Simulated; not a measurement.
# C3H4ClN: a spread of methods and bases

Aim: run C3H4ClN under a spread of inputs, and see what each costs and gives.

Program: an electronic-structure code, Gaussian basis. Level of theory: the settings change from run to run. These are calculated values, not measurements.

## (1) The relaxed structure

The geometry comes from an earlier relaxation with PBE0-D4 in a triple-zeta def2 set; it is a stationary point, not always the lowest conformer.

SMILES `CN=C=CCl`, 9 atoms, charge 0, spin multiplicity 1.

Atoms are counted from 1 here; the program's logs count them from 0.

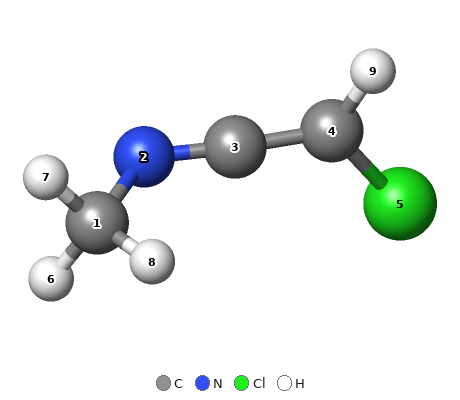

The geometry (carbon grey, nitrogen blue, chlorine green, hydrogen white); atoms are numbered from 1 in the order of the file.

## (2) B97M-V/aug-cc-pVDZ

Set apart from the defaults: atoms shaken by 0.08 Å, finite nuclei.

Input file in.yaml:

```yaml
crystal:
  periodic: [false, false, false]
  atoms:
    - {symbol: C, position_ang: [1.437051, 0.431145, 0.549879]}
    - {symbol: N, position_ang: [0.659794, -0.397658, -0.408004]}
    - {symbol: C, position_ang: [-0.549395, -0.440844, -0.425467]}
    - {symbol: C, position_ang: [-1.769960, -0.542151, -0.552532]}
    - {symbol: Cl, position_ang: [-2.728249, 0.436313, -1.638604]}
    - {symbol: H, position_ang: [2.096449, 1.061276, -0.030102]}
    - {symbol: H, position_ang: [2.232161, -0.194175, 1.201494]}
    - {symbol: H, position_ang: [0.691112, 0.982662, 1.213426]}
    - {symbol: H, position_ang: [-2.366978, -1.282634, -0.150503]}
basis:
  gaussian: {orbitals: aug-cc-pVDZ, nuclear_model: gaussian}
hamiltonian: {xc: {name: B97M-V}}
output: {forces: true}
```

Run with:

```console
$ dft run in.yaml --threads 2 --pin off --events-out ev --progress --plain --max-ram 4352MiB
```

The log of the run:

```text
Functional definition: B97M-V
  name "B97M-V"
  cite "Mardirossian & Head-Gordon, J. Chem. Phys. 142, 074111 (2015) doi:10.1063/1.4907719"
  cite "Becke, J. Chem. Phys. 107, 8554 (1997) doi:10.1063/1.475007"
  cite "Vydrov & Van Voorhis, J. Chem. Phys. 133, 244103 (2010) doi:10.1063/1.3521275"
  # Of w^i u^j: cxij and so on, Table III.
  parameter cx00 = 1.000
  parameter cx01 = 1.308
  parameter cx02 = 1.901
  parameter cx10 = 0.416
  parameter cx11 = 3.070
  parameter css00 = 1.000
  parameter css02 = -1.855
  parameter css10 = -5.668
  parameter css32 = -20.497
  parameter css42 = -20.364
  parameter cos00 = 1.000
  parameter cos01 = 1.573
  parameter cos03 = -6.298
  parameter cos10 = 2.535
  parameter cos32 = -6.427
  parameter b = 6.0
  parameter c = 0.01
  gx(w, u) = cx00 + cx01*u + cx02*u^2 + (cx10 + cx11*u)*w
  gss(w, u) = css00 + css02*u^2 + css10*w + (css32*w^3 + css42*w^4)*u^2
  gos(w, u) = cos00 + cos01*u + cos03*u^3 + cos10*w + cos32*w^3*u^2
  exchange = spin_sum(e_x_unif_s*gx(b97_w, b97_u_x))
  correlation = spin_sum(e_c_pw_mod_same_spin*gss(b97_w, b97_u_same))
      + integral(e_c_pw_mod_opposite_spin*gos(b97_w_opposite, b97_u_opposite)) + vv10(b, c)
1499 factors; their error is unknown
mean field evaluation 1: about -17173.0529 eV, gradient 6.3e1 eV
mean field evaluation 2: about -17154.0175 eV, gradient 1.0e2 eV
mean field evaluation 4: about -17183.1097 eV, gradient 1.8e1 eV
mean field evaluation 8: about -17183.8701 eV, gradient 2.8e-1 eV
mean field evaluation 16: about -17183.8187 eV, gradient 6.3e-4 eV
mean field -17183.81869052 eV, -631.4936892661 hartree, gradient 4.0e-5 eV, S^2 0.000000; 0 other end points of the search recorded, 0 dependent functions left out
the calculation of the forces begins
reference -17183.81880641 eV, -631.4936935249 hartree; 23, 23 occupied and 132, 132 virtual orbitals, 1499 factors
Total energy: -17183.81880641 eV, -631.4936935249 hartree
Atom 0 at     1.437051     0.431145     0.549879 Å, force    -0.155861    -1.265056     1.627588 eV/Å
Atom 1 at     0.659794    -0.397658    -0.408004 Å, force     2.204673     0.031873     0.540711 eV/Å
Atom 2 at    -0.549395    -0.440844    -0.425467 Å, force     5.442243     0.804517     0.679775 eV/Å
Atom 3 at    -1.769960    -0.542151    -0.552532 Å, force    -5.653717     0.429209    -1.510566 eV/Å
Atom 4 at    -2.728249     0.436313    -1.638604 Å, force     0.061726     0.381449    -0.191046 eV/Å
Atom 5 at     2.096449     1.061276    -0.030102 Å, force    -0.118469     0.571815    -0.218958 eV/Å
Atom 6 at     2.232161    -0.194175     1.201494 Å, force    -2.209741     0.940915    -1.425151 eV/Å
Atom 7 at     0.691112     0.982662     1.213426 Å, force     1.375034    -0.368774    -0.594333 eV/Å
Atom 8 at    -2.366978    -1.282634    -0.150503 Å, force    -0.945887    -1.525947     1.091980 eV/Å
Dipole moment:     0.263894     0.010645     0.391121 e Å
```

Run time: 11 s. Hardware: 2 threads of Arm Neoverse V2, shared host.

Largest force 5.868 eV/Å, dipole 2.27 D.

## (3) PBE-QIDH/aug-pcseg-2

This run has charge +1, multiplicity 2.

Input file in.yaml:

```yaml
crystal:
  periodic: [false, false, false]
  atoms:
    - {symbol: C, position_ang: [1.495646, 0.414128, 0.526062]}
    - {symbol: N, position_ang: [0.731441, -0.401547, -0.394912]}
    - {symbol: C, position_ang: [-0.478296, -0.451387, -0.412910]}
    - {symbol: C, position_ang: [-1.777532, -0.577700, -0.504380]}
    - {symbol: Cl, position_ang: [-2.711515, 0.452936, -1.526505]}
    - {symbol: H, position_ang: [2.097209, 1.114948, -0.055393]}
    - {symbol: H, position_ang: [2.184311, -0.233629, 1.070817]}
    - {symbol: H, position_ang: [0.868888, 0.965286, 1.232419]}
    - {symbol: H, position_ang: [-2.321653, -1.329133, 0.047703]}
basis:
  gaussian: {orbitals: aug-pcseg-2}
total_charge: 1
magnetization: {spin_polarized: true, initial_magnetization: 1}
hamiltonian: {xc: {name: PBE-QIDH}}
```

Launched as before.

The log of the run:

```text
Functional definition: PBE-QIDH
  name "PBE-QIDH"
  cite "Brémond, Sancho-García, Pérez-Jiménez & Adamo, J. Chem. Phys. 141, 031101 (2014) doi:10.1063/1.4890314"
  cite "Perdew, Burke & Ernzerhof, Phys. Rev. Lett. 77, 3865 (1996) doi:10.1103/PhysRevLett.77.3865"
  parameter a = 3^(-1/3)
  parameter c = 1/3
  exchange = (1 - a)*pbe_x + a*exact_x
  correlation = (1 - c)*pbe_c + c*(mp2_os + mp2_ss)
2002 factors; integrals over basis functions are off by at most 1.2e-3 eV
mean field evaluation 1: about -17152.3405 eV, gradient 3.5e1 eV
mean field evaluation 2: about -17152.5208 eV, gradient 3.5e1 eV
mean field evaluation 4: about -17158.4364 eV, gradient 8.7e0 eV
mean field evaluation 8: about -17158.8614 eV, gradient 7.2e-1 eV
mean field evaluation 16: about -17158.8926 eV, gradient 4.6e-2 eV
mean field evaluation 32: about -17158.8927 eV, gradient 4.2e-5 eV
mean field -17158.89271190 eV, -630.5776764471 hartree, gradient 6.2e-6 eV, S^2 0.805202; 2 other end points of the search recorded, 0 dependent functions left out
9 core orbitals not correlated: weight in the atoms' cores, before any rotation towards them, 1.000 or more for the frozen orbitals, at most 0.000 for the correlated occupied ones
reference -17158.89272947 eV, -630.5776770929 hartree; 14, 13 occupied and 303, 304 virtual orbitals, 2002 factors
second order -25.75429730 eV of doubles, -0.00000000 eV of singles
Total energy: -17167.47749524 eV, -630.8931614159 hartree
```

Wall time 40 s (2 threads of Arm Neoverse V2, shared host); peak memory 1.3 GiB.

⟨S²⟩ 0.805.

## (4) revPBE0/STO-3G

Set apart from the defaults: atoms shaken by 0.03 Å, a point charge of 2.00 e beside it, D4 dispersion.

Input file in.yaml:

```yaml
crystal:
  periodic: [false, false, false]
  atoms:
    - {symbol: C, position_ang: [1.532698, 0.349517, 0.507701]}
    - {symbol: N, position_ang: [0.730294, -0.456258, -0.443246]}
    - {symbol: C, position_ang: [-0.446819, -0.439654, -0.428431]}
    - {symbol: C, position_ang: [-1.796400, -0.588295, -0.542989]}
    - {symbol: Cl, position_ang: [-2.703211, 0.467012, -1.508308]}
    - {symbol: H, position_ang: [2.107412, 1.108688, -0.077231]}
    - {symbol: H, position_ang: [2.189325, -0.185773, 1.069936]}
    - {symbol: H, position_ang: [0.829819, 0.953107, 1.242990]}
    - {symbol: H, position_ang: [-2.307754, -1.297963, 0.103538]}
basis:
  gaussian: {orbitals: STO-3G, point_charges: [{charge: 2.00, position_ang: [5.472, -0.409, 0.467]}]}
hamiltonian: {xc: {name: revPBE0}, dispersion: d4}
```

Same command.

The log of the run:

```text
Functional definition: revPBE0
  name "revPBE0"
  cite "Zhang & Yang, Phys. Rev. Lett. 80, 890 (1998) doi:10.1103/PhysRevLett.80.890"
  cite "Adamo & Barone, J. Chem. Phys. 110, 6158 (1999) doi:10.1063/1.478522"
  cite "Perdew, Burke & Ernzerhof, Phys. Rev. Lett. 77, 3865 (1996) doi:10.1103/PhysRevLett.77.3865"
  parameter a = 0.25
  parameter kappa = 1.245
  parameter beta = 0.06672455060314922
  exchange = (1 - a)*pbe_x(kappa = kappa, mu = beta*pi^2/3) + a*exact_x
  correlation = pbe_c(beta = beta)
432 factors; integrals over basis functions are off by at most 3.1e-5 eV
mean field evaluation 1: about -16987.0544 eV, gradient 2.2e1 eV
mean field evaluation 2: about -16982.2194 eV, gradient 5.0e1 eV
mean field evaluation 4: about -16988.6427 eV, gradient 1.4e0 eV
mean field evaluation 8: about -16988.5964 eV, gradient 2.8e-2 eV
mean field -16988.59636026 eV, -624.3194009553 hartree, gradient 3.6e-6 eV, S^2 0.000000; 0 other end points of the search recorded, 0 dependent functions left out
reference -16988.59638162 eV, -624.3194017405 hartree; 23, 23 occupied and 10, 10 virtual orbitals, 432 factors
Total energy: -16988.99465861 eV, -624.3340381498 hartree
```

It took 0.5 s on 2 threads of Arm Neoverse V2, shared host.

## (5) wB97/6-31G

Options: charge +1, multiplicity 2, finite nuclei.

Input file in.yaml:

```yaml
crystal:
  periodic: [false, false, false]
  atoms:
    - {symbol: C, position_ang: [1.495646, 0.414128, 0.526062]}
    - {symbol: N, position_ang: [0.731441, -0.401547, -0.394912]}
    - {symbol: C, position_ang: [-0.478296, -0.451387, -0.412910]}
    - {symbol: C, position_ang: [-1.777532, -0.577700, -0.504380]}
    - {symbol: Cl, position_ang: [-2.711515, 0.452936, -1.526505]}
    - {symbol: H, position_ang: [2.097209, 1.114948, -0.055393]}
    - {symbol: H, position_ang: [2.184311, -0.233629, 1.070817]}
    - {symbol: H, position_ang: [0.868888, 0.965286, 1.232419]}
    - {symbol: H, position_ang: [-2.321653, -1.329133, 0.047703]}
basis:
  gaussian: {orbitals: 6-31G, nuclear_model: gaussian}
total_charge: 1
magnetization: {spin_polarized: true, initial_magnetization: 1}
hamiltonian: {xc: {name: wB97}}
output: {forces: true}
```

Launched as before.

The log of the run:

```text
Functional definition: wB97
  name "wB97"
  cite "Chai & Head-Gordon, J. Chem. Phys. 128, 084106 (2008) doi:10.1063/1.2834918"
  cite "Becke, J. Chem. Phys. 107, 8554 (1997) doi:10.1063/1.475007"
  parameter omega = 0.4/bohr
  parameter cx1 = 1.13116
  parameter cx2 = -2.74915
  parameter cx3 = 12.0900
  parameter cx4 = -5.71642
  parameter css1 = -2.55352
  parameter css2 = 11.8926
  parameter css3 = -26.9452
  parameter css4 = 17.0927
  parameter cos1 = 3.99051
  parameter cos2 = -17.0066
  parameter cos3 = 1.07292
  parameter cos4 = 8.88211
  # The coefficients of nought are those of the uniform gas.
  exchange = spin_sum(e_x_unif_sr(omega)*poly(b97_u_x, 1, cx1, cx2, cx3, cx4)) + exact_x_lr(omega)
  correlation = spin_sum(e_c_pw_same_spin*poly(b97_u_same, 1, css1, css2, css3, css4))
      + integral(e_c_pw_opposite_spin*poly(b97_u_opposite, 1, cos1, cos2, cos3, cos4))
782 factors; integrals over basis functions are off by at most 2.2e-4 eV
309 factors; integrals over basis functions are off by at most 1.3e-5 eV
mean field evaluation 1: about -17171.4048 eV, gradient 2.5e1 eV
mean field evaluation 2: about -17169.6242 eV, gradient 3.4e1 eV
mean field evaluation 4: about -17174.4901 eV, gradient 1.3e0 eV
mean field evaluation 8: about -17174.5102 eV, gradient 1.8e-1 eV
mean field evaluation 16: about -17174.5122 eV, gradient 1.5e-3 eV
mean field -17174.51223127 eV, -631.1516831966 hartree, gradient 8.9e-5 eV, S^2 0.773840; 0 other end points of the search recorded, 0 dependent functions left out
the calculation of the forces begins
reference -17174.51222440 eV, -631.1516829443 hartree; 23, 22 occupied and 34, 35 virtual orbitals, 782 factors
Total energy: -17174.51222440 eV, -631.1516829443 hartree
Atom 0 at     1.495646     0.414128     0.526062 Å, force     2.301411     0.482666     0.466316 eV/Å
Atom 1 at     0.731441    -0.401547    -0.394912 Å, force    -3.606025     0.684503     0.901891 eV/Å
Atom 2 at    -0.478296    -0.451387    -0.412910 Å, force     4.903414    -0.678143    -0.845721 eV/Å
Atom 3 at    -1.777532    -0.577700    -0.504380 Å, force    -3.394742    -0.061084    -0.606149 eV/Å
Atom 4 at    -2.711515     0.452936    -1.526505 Å, force     0.028878    -0.126261     0.121382 eV/Å
Atom 5 at     2.097209     1.114948    -0.055393 Å, force     0.045647     0.032678    -0.015057 eV/Å
Atom 6 at     2.184311    -0.233629     1.070817 Å, force     0.040572    -0.011032     0.033199 eV/Å
Atom 7 at     0.868888     0.965286     1.232419 Å, force    -0.166731    -0.171735    -0.179964 eV/Å
Atom 8 at    -2.321653    -1.329133     0.047703 Å, force    -0.152424    -0.151591     0.124104 eV/Å
Dipole moment:     0.439210    -0.144965     0.560997 e Å
```

Wall time 4.3 s (2 threads of Arm Neoverse V2, shared host).

Largest force 5.022 eV/Å, ⟨S²⟩ 0.774.

## (6) PBE0/def2-TZVP

Options: atoms shaken by 0.03 Å, D4 dispersion, the search for lower states set to full.

Input file in.yaml:

```yaml
crystal:
  periodic: [false, false, false]
  atoms:
    - {symbol: C, position_ang: [1.483610, 0.415863, 0.494127]}
    - {symbol: N, position_ang: [0.780384, -0.454101, -0.404718]}
    - {symbol: C, position_ang: [-0.466250, -0.434011, -0.427270]}
    - {symbol: C, position_ang: [-1.735246, -0.573542, -0.483438]}
    - {symbol: Cl, position_ang: [-2.712762, 0.431811, -1.525847]}
    - {symbol: H, position_ang: [2.118566, 1.093201, -0.077026]}
    - {symbol: H, position_ang: [2.213287, -0.167048, 1.059607]}
    - {symbol: H, position_ang: [0.866642, 0.965224, 1.243732]}
    - {symbol: H, position_ang: [-2.277846, -1.330230, 0.019764]}
basis:
  gaussian: {orbitals: def2-TZVP}
hamiltonian: {xc: {name: PBE0}, dispersion: d4}
scf: {lower_state_search: full}
output: {forces: true}
```

The command is unchanged.

The log of the run:

```text
Functional definition: PBE0
  name "PBE0"
  cite "Adamo & Barone, J. Chem. Phys. 110, 6158 (1999) doi:10.1063/1.478522"
  cite "Perdew, Burke & Ernzerhof, Phys. Rev. Lett. 77, 3865 (1996) doi:10.1103/PhysRevLett.77.3865"
  parent pbe
  parameter a = 0.25
  parameter kappa = 0.804
  parameter beta = 0.06672455060314922
  exchange = (1 - a)*pbe_x(kappa = kappa, mu = beta*pi^2/3) + a*exact_x
  correlation = pbe_c(beta = beta)
1139 factors; their error is unknown
mean field evaluation 1: about -17172.8888 eV, gradient 5.2e1 eV
mean field evaluation 2: about -17169.3582 eV, gradient 6.3e1 eV
mean field evaluation 4: about -17179.1987 eV, gradient 6.3e0 eV
mean field evaluation 8: about -17179.3221 eV, gradient 4.3e-1 eV
mean field evaluation 16: about -17179.3223 eV, gradient 4.4e-5 eV
mean field -17179.32232436 eV, -631.3284508573 hartree, gradient 4.4e-5 eV, S^2 0.000000; 0 other end points of the search recorded, 0 dependent functions left out
the calculation of the forces begins
reference -17179.32235290 eV, -631.3284519062 hartree; 23, 23 occupied and 162, 162 virtual orbitals, 1139 factors
Total energy: -17179.46552170 eV, -631.3337132627 hartree
Atom 0 at     1.483610     0.415863     0.494127 Å, force     0.542002     0.252732     1.025334 eV/Å
Atom 1 at     0.780384    -0.454101    -0.404718 Å, force    -2.663792     0.366634    -0.189923 eV/Å
Atom 2 at    -0.466250    -0.434011    -0.427270 Å, force     4.018756    -0.336414     0.181231 eV/Å
Atom 3 at    -1.735246    -0.573542    -0.483438 Å, force    -1.632551     0.646759    -0.926494 eV/Å
Atom 4 at    -2.712762     0.431811    -1.525847 Å, force     0.188662    -0.148754     0.174510 eV/Å
Atom 5 at     2.118566     1.093201    -0.077026 Å, force    -0.244453     0.260220    -0.161358 eV/Å
Atom 6 at     2.213287    -0.167048     1.059607 Å, force    -0.059528    -0.269010     0.052224 eV/Å
Atom 7 at     0.866642     0.965224     1.243732 Å, force     0.183947    -0.235974    -0.713199 eV/Å
Atom 8 at    -2.277846    -1.330230     0.019764 Å, force    -0.333044    -0.536194     0.557675 eV/Å
Dipole moment:     0.209105     0.034451     0.384259 e Å
```

It took 3.6 s on 2 threads of Arm Neoverse V2, shared host.

Largest force 4.037 eV/Å, dipole 2.11 D.

## (7) revPBE0/6-31G

Options: multiplicity 3, density fitting with def2-universal-jkfit.

Input file in.yaml:

```yaml
crystal:
  periodic: [false, false, false]
  atoms:
    - {symbol: C, position_ang: [1.495646, 0.414128, 0.526062]}
    - {symbol: N, position_ang: [0.731441, -0.401547, -0.394912]}
    - {symbol: C, position_ang: [-0.478296, -0.451387, -0.412910]}
    - {symbol: C, position_ang: [-1.777532, -0.577700, -0.504380]}
    - {symbol: Cl, position_ang: [-2.711515, 0.452936, -1.526505]}
    - {symbol: H, position_ang: [2.097209, 1.114948, -0.055393]}
    - {symbol: H, position_ang: [2.184311, -0.233629, 1.070817]}
    - {symbol: H, position_ang: [0.868888, 0.965286, 1.232419]}
    - {symbol: H, position_ang: [-2.321653, -1.329133, 0.047703]}
basis:
  gaussian: {orbitals: 6-31G, fitting: {mean_field: def2-universal-jkfit}}
magnetization: {spin_polarized: true, initial_magnetization: 2}
hamiltonian: {xc: {name: revPBE0}}
output: {forces: true}
```

Launched as before.

The log of the run:

```text
Functional definition: revPBE0
  name "revPBE0"
  cite "Zhang & Yang, Phys. Rev. Lett. 80, 890 (1998) doi:10.1103/PhysRevLett.80.890"
  cite "Adamo & Barone, J. Chem. Phys. 110, 6158 (1999) doi:10.1063/1.478522"
  cite "Perdew, Burke & Ernzerhof, Phys. Rev. Lett. 77, 3865 (1996) doi:10.1103/PhysRevLett.77.3865"
  parameter a = 0.25
  parameter kappa = 1.245
  parameter beta = 0.06672455060314922
  exchange = (1 - a)*pbe_x(kappa = kappa, mu = beta*pi^2/3) + a*exact_x
  correlation = pbe_c(beta = beta)
502 factors; integrals over basis functions are off by at most 4.3e-2 eV
mean field evaluation 1: about -17172.3646 eV, gradient 3.0e1 eV
mean field evaluation 2: about -17155.2143 eV, gradient 6.2e1 eV
mean field evaluation 4: about -17177.0190 eV, gradient 4.2e0 eV
mean field evaluation 8: about -17177.1431 eV, gradient 1.2e-1 eV
mean field evaluation 16: about -17177.1429 eV, gradient 8.3e-5 eV
mean field -17177.14293034 eV, -631.2483596043 hartree, gradient 2.9e-5 eV, S^2 2.016692; 2 other end points of the search recorded, 0 dependent functions left out
the calculation of the forces begins
reference -17177.14295234 eV, -631.2483604126 hartree; 24, 22 occupied and 33, 35 virtual orbitals, 502 factors
Total energy: -17177.14295234 eV, -631.2483604126 hartree
Atom 0 at     1.495646     0.414128     0.526062 Å, force     1.555654    -0.269287    -0.480260 eV/Å
Atom 1 at     0.731441    -0.401547    -0.394912 Å, force     3.209166     1.449846     1.002703 eV/Å
Atom 2 at    -0.478296    -0.451387    -0.412910 Å, force    -2.975084    -1.731125    -0.248019 eV/Å
Atom 3 at    -1.777532    -0.577700    -0.504380 Å, force     1.687660    -2.153157     2.014958 eV/Å
Atom 4 at    -2.711515     0.452936    -1.526505 Å, force    -2.948291     2.335202    -2.455215 eV/Å
Atom 5 at     2.097209     1.114948    -0.055393 Å, force     0.147212     0.295620     0.159191 eV/Å
Atom 6 at     2.184311    -0.233629     1.070817 Å, force     0.143580     0.085807     0.283764 eV/Å
Atom 7 at     0.868888     0.965286     1.232419 Å, force    -0.074462    -0.119347    -0.112650 eV/Å
Atom 8 at    -2.321653    -1.329133     0.047703 Å, force    -0.745436     0.106440    -0.164472 eV/Å
Dipole moment:     0.269575     0.003079     0.472064 e Å
```

Wall time 1.6 s (2 threads of Arm Neoverse V2, shared host).

Largest force 4.492 eV/Å, dipole 2.61 D, ⟨S²⟩ 2.017.

## (8) B2GP-PLYP/6-31++G**

This run has high accuracy.

Edit in.yaml of step 7 so:

```diff
@@ -13,5 +13,4 @@
 basis:
-  gaussian: {orbitals: 6-31G, fitting: {mean_field: def2-universal-jkfit}}
-magnetization: {spin_polarized: true, initial_magnetization: 2}
-hamiltonian: {xc: {name: revPBE0}}
-output: {forces: true}
+  gaussian: {orbitals: "6-31++G**"}
+hamiltonian: {xc: {name: B2GP-PLYP}}
+accuracy: high
```

The command is unchanged.

The log of the run:

```text
Functional definition: B2GP-PLYP
  name "B2GP-PLYP"
  cite "Karton, Tarnopolsky, Lamère, Schatz & Martin, J. Phys. Chem. A 112, 12868 (2008) doi:10.1021/jp801805p"
  cite "Becke, Phys. Rev. A 38, 3098 (1988) doi:10.1103/PhysRevA.38.3098"
  cite "Lee, Yang & Parr, Phys. Rev. B 37, 785 (1988) doi:10.1103/PhysRevB.37.785"
  parameter a = 0.65
  parameter c = 0.36
  exchange = (1 - a)*b88_x + a*exact_x
  correlation = (1 - c)*lyp_c + c*(mp2_os + mp2_ss)
2603 factors; integrals over basis functions are off by at most 3.7e-9 eV
mean field evaluation 1: about -17163.2847 eV, gradient 3.8e1 eV
mean field evaluation 2: about -17163.6697 eV, gradient 3.8e1 eV
mean field evaluation 4: about -17167.1292 eV, gradient 7.7e0 eV
mean field evaluation 8: about -17167.2744 eV, gradient 4.5e-1 eV
mean field evaluation 16: about -17167.2752 eV, gradient 6.8e-4 eV
mean field -17167.27524927 eV, -630.8857290135 hartree, gradient 3.6e-8 eV, S^2 0.000000; 0 other end points of the search recorded, 0 dependent functions left out
9 core orbitals not correlated: weight in the atoms' cores, before any rotation towards them, 1.000 or more for the frozen orbitals, at most 0.000 for the correlated occupied ones
reference -17167.27527189 eV, -630.8857298448 hartree; 14, 14 occupied and 100, 100 virtual orbitals, 2603 factors
second order -22.20217365 eV of doubles, -0.00000000 eV of singles
Total energy: -17175.26805440 eV, -631.1794591845 hartree
```

It took 10 s on 2 threads of Arm Neoverse V2, shared host; peak memory 0.53 GiB.

(Continued in part 2 of 2.)
